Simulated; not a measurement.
**C2H2FNO: a few dozen steps of dynamics**

What does C2H2FNO do in its first 30 fs at constant energy, with the temperature set to 1500 K?

Method: r2SCAN/6-31G*; program: unnamed code, Gaussian basis.

## (1) The geometry

An earlier PBE0-D4 in a triple-zeta def2 set relaxation fixed the geometry.

SMILES `N=C(F)C=O`, 7 atoms, charge 0, spin multiplicity 1.

Atoms are counted from 1 here; the program's logs count them from 0.

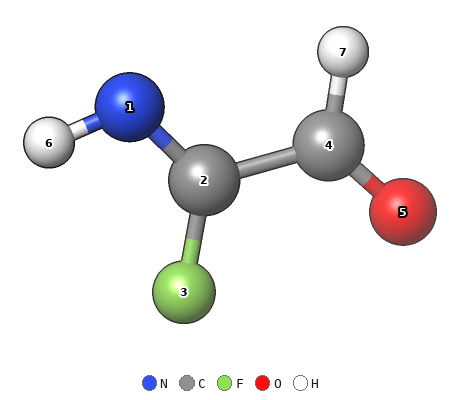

The structure; nitrogen blue, carbon grey, fluorine green, oxygen red, hydrogen white; atoms are numbered from 1 in the order of the file.

## (2) Dynamics

in.yaml

```yaml
crystal:
  periodic: [false, false, false]
  atoms:
    - {symbol: N, position_ang: [-1.315363, -0.359736, 0.319704]}
    - {symbol: C, position_ang: [-0.133430, 0.037743, 0.374898]}
    - {symbol: F, position_ang: [0.467836, 0.501162, 1.466407]}
    - {symbol: C, position_ang: [0.740435, 0.021932, -0.844831]}
    - {symbol: O, position_ang: [1.876692, 0.391471, -0.842175]}
    - {symbol: H, position_ang: [-1.793483, -0.293918, 1.217562]}
    - {symbol: H, position_ang: [0.218512, -0.366654, -1.737266]}
basis:
  gaussian: {orbitals: "6-31G*"}
hamiltonian: {xc: {name: r2SCAN}}
md: {timestep: 1 fs, n_steps: 30, ensemble: nve, temperature: 1500, initial_velocities: maxwell_boltzmann, seed: 694}
```

Launch:

```console
> dft run in.yaml --threads 2 --pin off --events-out ev --progress --plain --max-ram 4352MiB
```

Output:

```text
Functional definition: r2SCAN
  name "r2SCAN"
  cite "Furness, Kaplan, Ning, Perdew & Sun, J. Phys. Chem. Lett. 11, 8208 (2020) doi:10.1021/acs.jpclett.0c02405"
  cite "Furness, Kaplan, Ning, Perdew & Sun, J. Phys. Chem. Lett. 11, 9248 (2020) doi:10.1021/acs.jpclett.0c03077"
  parent r2scan
  parameter k0 = 0.174
  parameter k1 = 0.065
  parameter a1 = 4.9479
  exchange = r2scan_x(k0 = k0, k1 = k1, a1 = a1)
  correlation = r2scan_c
853 factors; their error is unknown
mean field evaluation 1: about -8348.7848 eV, gradient 5.8e1 eV
mean field evaluation 2: about -8330.7862 eV, gradient 1.1e2 eV
mean field evaluation 4: about -8354.9972 eV, gradient 4.1e0 eV
mean field evaluation 8: about -8355.0274 eV, gradient 2.3e-2 eV
mean field evaluation 16: about -8354.9678 eV, gradient 1.5e-4 eV
mean field -8354.96783887 eV, -307.0394048780 hartree, gradient 1.8e-5 eV, S^2 0.000000; 0 other end points of the search recorded, 0 dependent functions left out
the calculation of the forces begins
reference -8354.96784326 eV, -307.0394050393 hartree; 19, 19 occupied and 60, 60 virtual orbitals, 853 factors
md step     0: t =     0.00 fs  T =  1500.0 K  F+E_penalty+E_count = -8354.96783887 eV  E_kin = 0.969450 eV  conserved = -8353.99838888 eV  (29 SCF iters)
these checks for a lower state are left out or cut short: starts, cluster_reference, orbital_swaps, neighbouring_geometries, increment
853 factors; their error is unknown
mean field -8354.70801727 eV, -307.0298566100 hartree, gradient 1.8e-5 eV, S^2 0.000000; 0 other end points of the search recorded, 0 dependent functions left out
the calculation of the forces begins
reference -8354.70802167 eV, -307.0298567718 hartree; 19, 19 occupied and 60, 60 virtual orbitals, 853 factors
md step     1: t =     1.00 fs  T =  1125.6 K  F+E_penalty+E_count = -8354.70801727 eV  E_kin = 0.727506 eV  conserved = -8353.98051083 eV  (32 SCF iters)
these checks for a lower state are left out or cut short: starts, cluster_reference, orbital_swaps, neighbouring_geometries, increment
853 factors; their error is unknown
mean field evaluation 32: about -8354.4238 eV, gradient 1.2e-5 eV
mean field -8354.42378293 eV, -307.0194111908 hartree, gradient 1.2e-5 eV, S^2 0.000000; 0 other end points of the search recorded, 0 dependent functions left out
the calculation of the forces begins
reference -8354.42378733 eV, -307.0194113525 hartree; 19, 19 occupied and 60, 60 virtual orbitals, 853 factors
md step     2: t =     2.00 fs  T =   746.9 K  F+E_penalty+E_count = -8354.42378293 eV  E_kin = 0.482700 eV  conserved = -8353.94108280 eV  (32 SCF iters)
[... from here on, the SCF cycles and remarks between the steps are left out ...]
md step     3: t =     3.00 fs  T =   880.5 K  F+E_penalty+E_count = -8354.55786811 eV  E_kin = 0.569072 eV  conserved = -8353.98879607 eV  (32 SCF iters)
md step     4: t =     4.00 fs  T =   885.2 K  F+E_penalty+E_count = -8354.55795290 eV  E_kin = 0.572106 eV  conserved = -8353.98584722 eV  (32 SCF iters)
md step     5: t =     5.00 fs  T =   598.3 K  F+E_penalty+E_count = -8354.35280489 eV  E_kin = 0.386705 eV  conserved = -8353.96610011 eV  (32 SCF iters)
md step     6: t =     6.00 fs  T =   382.3 K  F+E_penalty+E_count = -8354.20633517 eV  E_kin = 0.247081 eV  conserved = -8353.95925452 eV  (33 SCF iters)
md step     7: t =     7.00 fs  T =   421.1 K  F+E_penalty+E_count = -8354.23326890 eV  E_kin = 0.272142 eV  conserved = -8353.96112660 eV  (33 SCF iters)
md step     8: t =     8.00 fs  T =   673.6 K  F+E_penalty+E_count = -8354.40498368 eV  E_kin = 0.435334 eV  conserved = -8353.96964936 eV  (33 SCF iters)
md step     9: t =     9.00 fs  T =   917.6 K  F+E_penalty+E_count = -8354.57997891 eV  E_kin = 0.593060 eV  conserved = -8353.98691923 eV  (32 SCF iters)
md step    10: t =    10.00 fs  T =   816.2 K  F+E_penalty+E_count = -8354.51912202 eV  E_kin = 0.527480 eV  conserved = -8353.99164179 eV  (32 SCF iters)
md step    11: t =    11.00 fs  T =   488.9 K  F+E_penalty+E_count = -8354.26187848 eV  E_kin = 0.315953 eV  conserved = -8353.94592594 eV  (33 SCF iters)
md step    12: t =    12.00 fs  T =   647.8 K  F+E_penalty+E_count = -8354.38702255 eV  E_kin = 0.418704 eV  conserved = -8353.96831866 eV  (33 SCF iters)
md step    13: t =    13.00 fs  T =  1009.9 K  F+E_penalty+E_count = -8354.64655368 eV  E_kin = 0.652705 eV  conserved = -8353.99384854 eV  (33 SCF iters)
md step    14: t =    14.00 fs  T =   998.6 K  F+E_penalty+E_count = -8354.62317990 eV  E_kin = 0.645412 eV  conserved = -8353.97776820 eV  (33 SCF iters)
md step    15: t =    15.00 fs  T =   790.1 K  F+E_penalty+E_count = -8354.47609844 eV  E_kin = 0.510616 eV  conserved = -8353.96548197 eV  (33 SCF iters)
md step    16: t =    16.00 fs  T =   661.5 K  F+E_penalty+E_count = -8354.38935999 eV  E_kin = 0.427531 eV  conserved = -8353.96182872 eV  (33 SCF iters)
md step    17: t =    17.00 fs  T =   714.6 K  F+E_penalty+E_count = -8354.42521450 eV  E_kin = 0.461814 eV  conserved = -8353.96340008 eV  (50 SCF iters)
md step    18: t =    18.00 fs  T =   905.5 K  F+E_penalty+E_count = -8354.55649068 eV  E_kin = 0.585203 eV  conserved = -8353.97128810 eV  (33 SCF iters)
md step    19: t =    19.00 fs  T =  1033.2 K  F+E_penalty+E_count = -8354.65536045 eV  E_kin = 0.667726 eV  conserved = -8353.98763460 eV  (32 SCF iters)
md step    20: t =    20.00 fs  T =   795.2 K  F+E_penalty+E_count = -8354.50403934 eV  E_kin = 0.513938 eV  conserved = -8353.99010085 eV  (32 SCF iters)
md step    21: t =    21.00 fs  T =   350.5 K  F+E_penalty+E_count = -8354.17196230 eV  E_kin = 0.226547 eV  conserved = -8353.94541515 eV  (33 SCF iters)
md step    22: t =    22.00 fs  T =   404.8 K  F+E_penalty+E_count = -8354.22810532 eV  E_kin = 0.261616 eV  conserved = -8353.96648920 eV  (33 SCF iters)
md step    23: t =    23.00 fs  T =   694.5 K  F+E_penalty+E_count = -8354.43997225 eV  E_kin = 0.448886 eV  conserved = -8353.99108619 eV  (33 SCF iters)
md step    24: t =    24.00 fs  T =   665.1 K  F+E_penalty+E_count = -8354.40608610 eV  E_kin = 0.429823 eV  conserved = -8353.97626283 eV  (32 SCF iters)
md step    25: t =    25.00 fs  T =   473.1 K  F+E_penalty+E_count = -8354.27013642 eV  E_kin = 0.305796 eV  conserved = -8353.96434060 eV  (33 SCF iters)
md step    26: t =    26.00 fs  T =   385.2 K  F+E_penalty+E_count = -8354.20967396 eV  E_kin = 0.248942 eV  conserved = -8353.96073168 eV  (33 SCF iters)
md step    27: t =    27.00 fs  T =   501.1 K  F+E_penalty+E_count = -8354.28618459 eV  E_kin = 0.323871 eV  conserved = -8353.96231326 eV  (33 SCF iters)
md step    28: t =    28.00 fs  T =   776.6 K  F+E_penalty+E_count = -8354.47229636 eV  E_kin = 0.501947 eV  conserved = -8353.97034934 eV  (33 SCF iters)
md step    29: t =    29.00 fs  T =  1006.3 K  F+E_penalty+E_count = -8354.63767956 eV  E_kin = 0.650372 eV  conserved = -8353.98730737 eV  (33 SCF iters)
these checks for a lower state are left out or cut short: starts, cluster_reference, orbital_swaps, neighbouring_geometries, increment
853 factors; their error is unknown
mean field -8354.55846654 eV, -307.0243607222 hartree, gradient 2.1e-5 eV, S^2 0.000000; 0 other end points of the search recorded, 0 dependent functions left out
the calculation of the forces begins
reference -8354.55847102 eV, -307.0243608869 hartree; 19, 19 occupied and 60, 60 virtual orbitals, 853 factors
853 factors; their error is unknown
mean field evaluation 256: about -8354.5585 eV, gradient 2.0e-4 eV
mean field -8354.55846654 eV, -307.0243607222 hartree, gradient 1.9e-5 eV, S^2 0.000000; 1 other end points of the search recorded, 0 dependent functions left out
the calculation of the forces begins
reference -8354.55847102 eV, -307.0243608869 hartree; 19, 19 occupied and 60, 60 virtual orbitals, 853 factors
md step    30: t =    30.00 fs  T =   880.7 K  F+E_penalty+E_count = -8354.55846654 eV  E_kin = 0.569190 eV  conserved = -8353.98927668 eV  (51 SCF iters)
Total energy: -8354.55847102 eV, -307.0243608869 hartree
Atom 0 at    -1.359789    -0.394861     0.288629 Å, force     4.340776     0.785539    -2.230482 eV/Å
Atom 1 at    -0.129968     0.027543     0.362130 Å, force    -2.043307    -0.077646     0.607167 eV/Å
Atom 2 at     0.516008     0.549636     1.532484 Å, force    -1.241540    -1.255742    -2.462503 eV/Å
Atom 3 at     0.701459     0.030189    -0.911403 Å, force     2.134595     1.029988     1.326642 eV/Å
Atom 4 at     1.888125     0.369115    -0.821136 Å, force    -1.911542    -0.693588    -0.749711 eV/Å
Atom 5 at    -1.803920    -0.441638     1.141776 Å, force    -1.476884     0.120587     2.848263 eV/Å
Atom 6 at     0.180083    -0.266473    -1.863613 Å, force     0.197902     0.090863     0.660623 eV/Å
Dipole moment:    -0.406105    -0.129609     0.032830 e Å
```

It took 65 s on 2 threads of Arm Neoverse V1, shared host.

## (3) Frames and traces

Every 2 steps, with energies from the start:

```csv
time (fs),T (K),potential (meV),conserved (meV),N1–H6 (Å)
0.0,1500,0.0,0.00,1.019
2.0,747,544.1,57.31,0.905
4.0,885,409.9,12.54,1.037
6.0,382,761.5,39.13,1.158
8.0,674,562.9,28.74,1.121
10.0,816,448.7,6.75,0.965
12.0,648,580.8,30.07,0.929
14.0,999,344.7,20.62,1.091
16.0,662,578.5,36.56,1.187
18.0,905,411.3,27.10,1.131
20.0,795,463.8,8.29,0.969
22.0,405,739.7,31.90,0.934
24.0,665,561.8,22.13,1.092
26.0,385,758.2,37.66,1.185
28.0,777,495.5,28.04,1.126
30.0,881,409.4,9.11,0.963
```

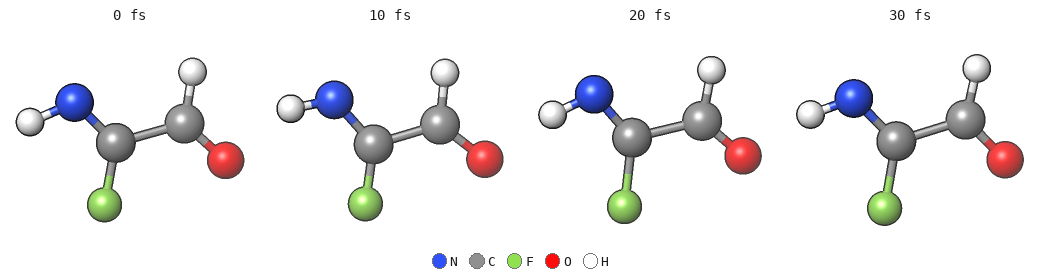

Four frames; sticks are those of the first frame.

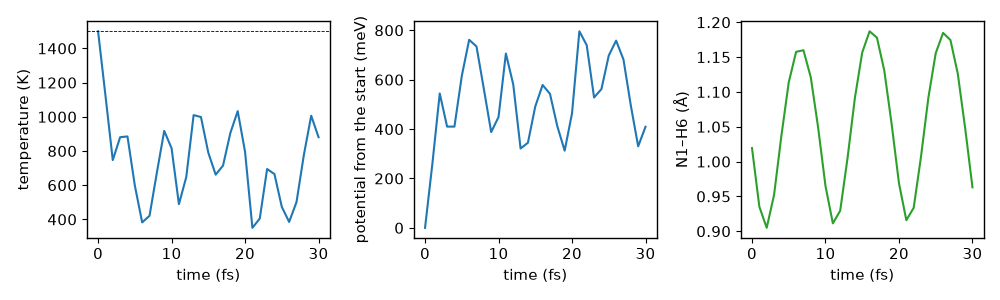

Temperature (the set value dashed), potential energy and the bond that swings most.

Positions (Å) and forces (eV/Å) at 30.0 fs:

```xyz
7

N    -1.360   -0.395    0.289    4.341    0.786   -2.230
C    -0.130    0.028    0.362   -2.043   -0.078    0.607
F     0.516    0.550    1.532   -1.242   -1.256   -2.463
C     0.701    0.030   -0.911    2.135    1.030    1.327
O     1.888    0.369   -0.821   -1.912   -0.694   -0.750
H    -1.804   -0.442    1.142   -1.477    0.121    2.848
H     0.180   -0.266   -1.864    0.198    0.091    0.661
```

## (4) Outcome

| quantity | value |
| --- | --- |
| length | 30 steps of 1.0 fs |
| temperature, first and last frame | 1500, 881 K |
| temperature, second half | mean 690 K, from 351 to 1033 K |
| swing of the potential | 796 meV |
| largest change of the conserved energy | 57.31 meV |
| range of N1–H6 | 0.905 to 1.187 Å |

In words: The temperature starts at 1500 K and ranges from 351 to 1500 K; in so small a system it swings widely. The conserved energy moves by 57.31 meV, 7.2 % of the potential's swing. N1–H6 swings most, by 0.28 Å; no bond breaks. A run of 30 fs gives no averages.
